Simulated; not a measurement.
# Relaxation around a Li interstitial in CaO

A Li interstitial in CaO, a crystal with space group Fm3̄m: charge state +1, in a supercell of 55 atoms. The atoms were relaxed with r²SCAN.

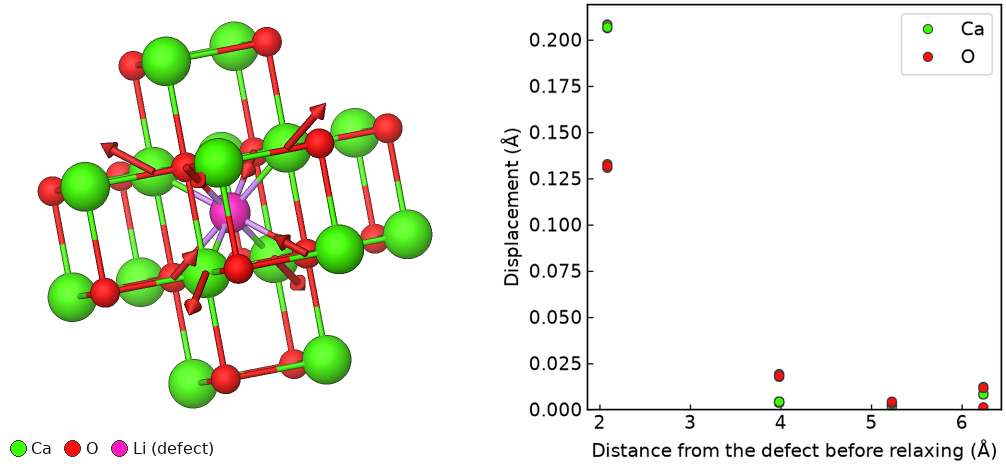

Left: the surroundings of the defect before relaxing, with arrows 7 times as long as the displacements. Right: how far each other atom moves.

The nearest neighbours of the Li atom are four O and four Ca. Some of them move toward it and others away: O from 2.08 Å to 1.94–1.95 Å; Ca from 2.08 Å to 2.28 Å. The largest displacement of another atom is 0.21 Å; beyond 5.1 Å, half the shortest distance between a defect and its periodic image, no atom moves by more than 0.02 Å.

Measured cost: 88 s on 4 threads of Arm Neoverse V1, shared host (relaxation of atoms, r2SCAN, LiCa27O27, 55 atoms, charge +1, k-mesh 1×1×1, cutoff 500 eV).
